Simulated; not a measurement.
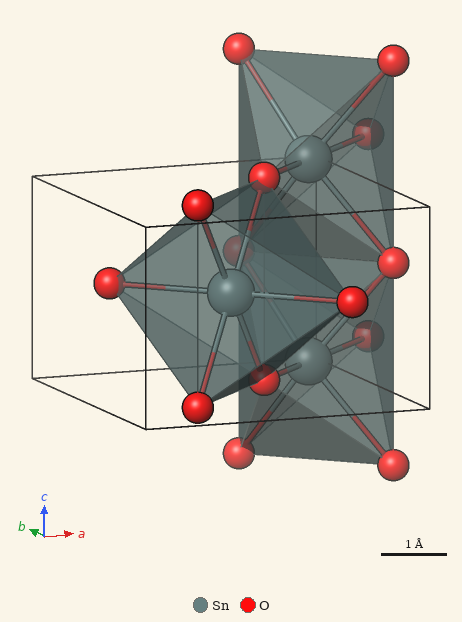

**Figure 1.** The structure as given in the input (polyhedral view of the cell of the calculation, seen slightly off an axis; polyhedra are completed across the faces of the cell). An atom can appear more than once, as a periodic image.

# SnO$_{2}$: single-point calculation

SnO$_{2}$ (Amm2, 6 atoms in the cell), computed with DFT, PBE, plane waves, PAW, no spin polarisation.

The structure derives from an entry of the Crystallography Open Database. Some settings of this run were made unusual or wrong on purpose.

## The input
```yaml
crystal:
  lattice:
    - [4.73735, 0.0, 0.0]
    - [0.0, 4.73735, 0.0]
    - [0.0, 0.0, 3.1864]
  atoms:
    - { symbol: Sn, position: [-0.0447786282, -0.0447786282, 0.0] }
    - { symbol: Sn, position: [0.5, 0.5, 0.5] }
    - { symbol: O, position: [0.30562, 0.30562, 0.0] }
    - { symbol: O, position: [0.19438, 0.80562, 0.5] }
    - { symbol: O, position: [0.69438, 0.69438, 0.0] }
    - { symbol: O, position: [0.80562, 0.19438, 0.5] }
basis:
  ecutwfc: "80 eV"
kpoints:
  mp_grid: { grid: [6, 6, 8] }
hamiltonian:
  xc: pbe
scf:
  occupations: { method: gaussian, width: 0.05 }
  max_iter: 75
output:
  forces: true
  eigenvalues: true
  stress: true
```

Hardware: 2 threads of Arm Neoverse V1, 24 GiB of memory available, shared host.

Launched with:
```bash
dft run input.yaml --threads 2 --pin off --max-ram 5120MiB --backend cpu --events-out ev --progress --plain --runs-dir out
```

## What the program printed
```
Warning: basis.ecutwfc = 80 eV is below the records' recommended 420 eV, and the density's cutoff is lower with it unless basis.ecutrho_ratio is high enough to keep the records' density cutoff: compare with a run at a higher cutoff
Engine: dft, aarch64-unknown-linux-gnu
Pseudopotentials: kind: paw
Pseudopotential: Sn, paw, valence charge 14, recommended cutoff 420 eV (normal), Sn.paw
Pseudopotential: O, paw, valence charge 6, recommended cutoff 420 eV (normal), O.paw
Functional definition: PBE
  parameter kappa = 0.804
  parameter beta = 0.06672455060314922
  exchange = pbe_x(kappa = kappa, mu = beta*pi^2/3)
  correlation = pbe_c(beta = beta)
Crystal: 6 atoms, lattice volume = 71.511 Å³
Basis set: ecut = 80 eV, 113 PW (Γ), exchange–correlation on 30×30×20 points (8 copies of the dense FFT grid, shifted against one another)
Bands: 32, of which v1, the nominal top of the filled ones, is band 26 counted from 1 (25 counted from 0)
Symmetry: 4 space group operations
Space group: Amm2 (ITA 38), of the structure as read, at distance tolerance 4.2e-5 Å
k-points: 65 of 288 (time reversal used)
Non-local potential: Sn, projectors of the file, l = 0: 2, l = 1: 2, l = 2: 2, l = 3: 2
Non-local potential: O, projectors of the file, l = 0: 2, l = 1: 2, l = 2: 1
PAW form: soft (Blöchl's): semilocal exchange-correlation on the pseudo side does not see the compensation charge
PAW one-centre angular grid: Sn, 590 points (default); XC on 64 Gauss nodes
PAW one-centre angular grid: O, 110 points (default); XC on 64 Gauss nodes
Initial density: superposition of atomic densities (neutral atoms: chi_scale 0, normalization atom), corrected by the library's trained network
Initial wavefunctions: pseudopotential atomic-orbital guess
Functional: x = pbe(κ = 0.804, μ = 0.2195149727645171), c = pbe(β = 0.06672455060314922)
SCF iter   1: F=—  HF=-13686.526551 eV  |F-HF|=—  |Δ(HF+E_count)|=         —  Δρ=1.12e0  dr2=6.44e2  ethr=1.77e-3  ⟨swp⟩=1.0  Hψ=7548  notcnv=0
preconditioner: auto → LDOS  [metal: Δε(μ)=0.012 eV  Ē_g=14.946 eV  σ=0.050 eV  W_gap=0.13  n_scr=18 (ndim 8)  ℏωp=31.7 eV  f_vac=0.064  D(μ)=2.76/eV (n_scr^D=18)  β→1.0]
SCF iter   2: F=—  HF=-13411.908769 eV  |F-HF|=—  |Δ(HF+E_count)|=    2.75e2  Δρ=4.67e-1  dr2=1.88e2  ethr=1.77e-3  ⟨swp⟩=11.8  Hψ=16241  notcnv=0  defer=87
SCF iter   3: F=—  HF=-13338.217160 eV  |F-HF|=—  |Δ(HF+E_count)|=    7.37e1  Δρ=1.57e-1  dr2=1.66e1  ethr=1.77e-3  ⟨swp⟩=9.2  Hψ=12478  notcnv=0  defer=79
SCF iter   4: F=—  HF=-13328.271483 eV  |F-HF|=—  |Δ(HF+E_count)|=    9.95e0  Δρ=3.27e-2  dr2=5.44e-1  ethr=1.77e-3  ⟨swp⟩=5.8  Hψ=6715  notcnv=0  defer=72
SCF iter   5: F=—  HF=-13327.916852 eV  |F-HF|=—  |Δ(HF+E_count)|=   3.55e-1  Δρ=1.41e-2  dr2=2.20e-1  ethr=1.05e-3  ⟨swp⟩=4.8  Hψ=4697  notcnv=0  defer=73
SCF iter   6: F=—  HF=-13327.856254 eV  |F-HF|=—  |Δ(HF+E_count)|=   6.06e-2  Δρ=4.97e-3  dr2=2.82e-2  ethr=4.23e-4  ⟨swp⟩=4.5  Hψ=3855  notcnv=0  defer=70
SCF iter   7: F=—  HF=-13327.848313 eV  |F-HF|=—  |Δ(HF+E_count)|=   7.94e-3  Δρ=1.82e-3  dr2=2.37e-3  ethr=5.42e-5  ⟨swp⟩=2.2  Hψ=3288  notcnv=0  defer=69
SCF iter   8: F=—  HF=-13327.847464 eV  |F-HF|=—  |Δ(HF+E_count)|=   8.49e-4  Δρ=3.57e-4  dr2=1.92e-4  ethr=4.56e-6  ⟨swp⟩=2.2  Hψ=3010  notcnv=0  defer=69
SCF iter   9: F=—  HF=-13327.847440 eV  |F-HF|=—  |Δ(HF+E_count)|=   2.39e-5  Δρ=1.01e-4  dr2=8.85e-6  ethr=3.69e-7  ⟨swp⟩=2.3  Hψ=3264  notcnv=0  defer=69
SCF iter  10: F=—  HF=-13327.831542 eV  |F-HF|=—  |Δ(HF+E_count)|=   1.59e-2  Δρ=1.32e-4  dr2=1.17e-5  ethr=1.70e-8  ⟨swp⟩=3.3  Hψ=4980  notcnv=0  defer=69
SCF iter  11: F=—  HF=-13327.831541 eV  |F-HF|=—  |Δ(HF+E_count)|=   1.55e-6  Δρ=8.74e-5  dr2=5.11e-6  ethr=1.70e-8  ⟨swp⟩=1.0  Hψ=2014  notcnv=0  defer=69
SCF iter  12: F=—  HF=-13327.831540 eV  |F-HF|=—  |Δ(HF+E_count)|=   1.00e-6  Δρ=1.32e-5  dr2=1.19e-7  ethr=9.83e-9  ⟨swp⟩=2.4  Hψ=2907  notcnv=0  defer=69
SCF iter  13: F=-13327.831540 eV  HF=-13327.831540 eV  |F-HF|=2.14e-9  |Δ(HF+E_count)|=   1.73e-8  Δρ=1.97e-6  dr2=3.30e-9  ethr=1.92e-10  ⟨swp⟩=11.7  Hψ=10111  notcnv=0
SCF 1 converged in 13 iterations: F = -13327.831540 eV  dr2 = 3.30e-9
  greatest PAW one-centre occupation: 1.611 electrons in one spin orbital (limit 2), on the Sn atom at site 0 (counted from 0), in its partial waves of l = 1
```

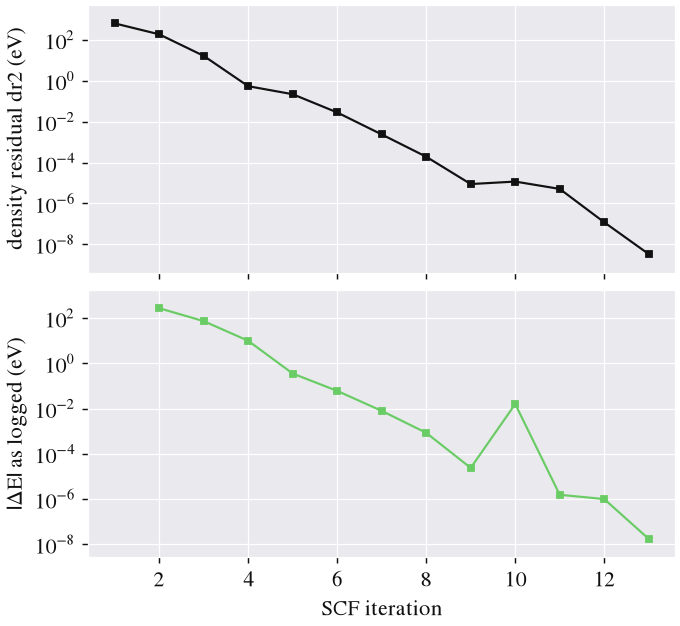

**Figure 2.** Convergence of the self-consistent field: density residual dr2 and size of the energy change against the SCF iteration. The residual falls almost steadily, with no more than small rises.

```
SCF converged after 13 iterations
Free energy (F): -13327.831540 eV
Harris-Foulkes:  -13327.831540 eV  (|F-HF|=2.14e-9)
Internal energy: -13327.828978 eV  (E = F + TS)
E sigma→0 (E₀):  -13327.830259 eV
Entropy (-TS):   -0.002562 eV (-0.427 meV/atom)
Fermi energy:    14.573555 eV
--- Per-component energies (eV) ---
  E_band       = 68.070321
  E_kinetic    = 1376.131029
  E_local      = -1663.303962  (includes V_loc(G=0)·N_el)
  E_nonlocal   = 135.896726
  E_hartree    = 640.623707
  E_xc         = -1228.118404
  E_vxc        = -785.019242  (∫ρ·V_xc dr)
  E_paw        = -8427.358681  (= ΣΔE_a)
  E_vpaw       = -276.695293  (= ΣTr[D̂ρ^β])
  E_aug_tail   = -0.186042  (compensation charges beyond the density's cutoff)
  E_ewald      = -4161.513351
  E_smearing   = -0.002562  (= −TS)
  E_closure    = 0.000000  (closes the sum)
  Σ components = -13327.831540   (vs F -13327.831540, Δ=0.00e0)
--- Forces (eV/Å), atoms counted from 1 ---
  atom   1  Sn     6.07978775     6.07978775     0.00000000
  atom   2  Sn    -1.48643344    -1.48643344     0.00000000
  atom   3  O      2.32216968     2.32216968     0.00000000
  atom   4  O      1.56716222    -0.11347219     0.00000000
  atom   5  O     -8.36811359    -8.36811359     0.00000000
  atom   6  O     -0.11347219     1.56716222     0.00000000
  max |Σ_I F_I| component: 1.10e-3 eV/Å
--- Stress (GPa, compression-positive) ---
     -161.176212      27.218275       0.000000
       27.218275    -161.176212       0.000000
        0.000000       0.000000    -134.677475
  P = ⅓ Tr σ = -152.3433 GPa (-1523.433 kbar)
--- Band table (eV; the first three rows and the last of 65) ---
  k-point 0: bands = ["-20.5067", "-18.3371", "-17.3367", "-17.0564", "-5.6552", "-3.4255", "-1.3561", "-0.8683", "1.0234", "1.8235", "2.5891", "3.6621", "3.8552", "4.4310", "5.7767", "6.2885", "7.4882", "7.9265", "8.2037", "8.8296", "10.5160", "10.5892", "12.9624", "13.0709", "13.1511", "14.6600", "14.9172", "14.9519", "15.2325", "17.1819", "17.7849", "19.1076"]
  k-point 1: bands = ["-20.3902", "-18.2690", "-17.8926", "-17.6972", "-6.3830", "-3.9969", "-3.8360", "-1.9407", "-0.7562", "0.4135", "0.6786", "2.1349", "2.2655", "3.0700", "3.6580", "5.1236", "5.2407", "5.6007", "7.2279", "7.7734", "8.1072", "9.2095", "10.3950", "10.4982", "11.5008", "12.1434", "14.3158", "14.4125", "15.5332", "15.6060", "16.8716", "19.7156"]
  k-point 2: bands = ["-20.3879", "-18.3811", "-17.8978", "-17.8354", "-5.5937", "-2.7804", "-2.6757", "-1.8110", "-0.7329", "0.0976", "0.1788", "1.0242", "1.4975", "3.2182", "3.4557", "4.3079", "4.8767", "5.7170", "6.5332", "7.0686", "7.0828", "8.2630", "10.6779", "11.2609", "12.0675", "12.9789", "13.6821", "16.3254", "16.5258", "17.9632", "18.2710", "19.2940"]
  k-point 64: bands = ["-19.7885", "-17.8380", "-17.2570", "-17.1884", "-4.4691", "-3.0650", "-2.2425", "-2.1218", "-0.1018", "-0.0389", "2.0107", "4.0088", "4.6316", "5.4474", "5.7359", "6.4964", "6.9619", "7.3890", "7.5742", "9.2362", "9.6962", "9.9669", "13.2321", "13.5136", "13.8653", "14.3086", "14.8121", "15.4626", "18.3751", "19.1271", "19.2528", "19.5682"]
```

## What the run reported

| quantity | value |
| --- | --- |
| outcome | converged |
| space group (tolerance 0.01 Å) | Amm2 (38) |
| electrons treated | 52 |
| free energy | −13327.8315 eV |
| Fermi energy | 14.574 eV |
| gap on the k-point mesh | none (metallic) |
| pressure | −152.34 GPa |
| largest force (length of the vector) | 11.834 eV/Å |
| wall time | 3.2 s (CPU time 6.2 s) |
| peak memory | 0.27 GiB |

## Diagnosis

This input holds a deliberate fault: a cutoff far too low (`basis.ecutwfc`). The plane-wave basis is far from complete, so energies, forces and above all the stress are wrong. The program still converged, but the numbers can't be taken as results for the intended system. Warnings of the run: the cutoff is below the recommended one.
